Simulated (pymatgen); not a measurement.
# X-ray and neutron powder patterns of Na₃ScCl₆

Na₃ScCl₆ in the cubic space group Fm3̄m, a = 10.334 Å (computed by DFT). The two patterns below are simulations from the same structure, for X-rays of 0.7293 Å and neutrons of 1.494 Å (without magnetic scattering). The axis Q = 4π sin θ/λ doesn’t depend on the wavelength, so lines of the same planes stand at the same place.

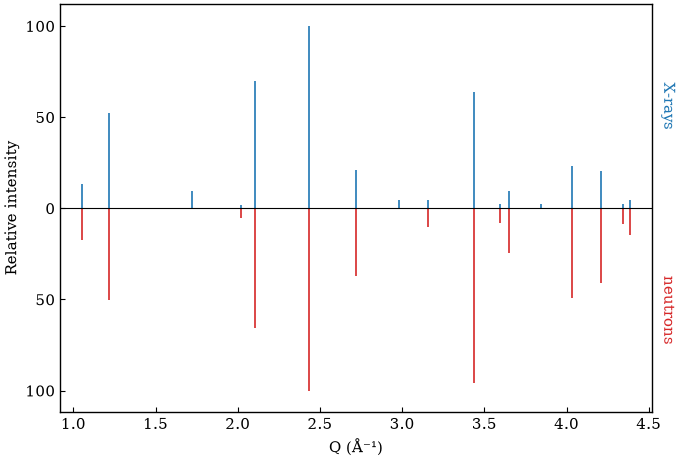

(400), at d = 2.583 Å, is the strongest line with both in the range shown. (440) goes from 64 % with X-rays to 96 % with neutrons. X-rays scatter from electrons, so Sc with 21 of them outweighs Na with 11, and the atoms' scattering falls off towards high Q. Neutrons scatter from nuclei, without such a fall-off, and with scattering lengths that have nothing to do with the number of electrons: 12.3 fm for Sc, 9.6 fm for Cl and 3.6 fm for Na. The X-ray pattern was computed with B factors of 0.6 to 0.9 Å², the neutron pattern with B factors of 1.0 to 1.3 Å². Both patterns are scaled to their strongest line in the range shown; lines under about 2 % are missing. Whether Na₃ScCl₆ takes this structure at room conditions isn't tested here.

What the underlying runs cost (pymatgen, Na3ScCl6), all on 1 thread of Intel Xeon 6975P-C (Granite Rapids), shared host:

| run | wall time |
| --- | --- |
| X-ray powder pattern | 1 s |
| neutron powder pattern | 1.3 s |
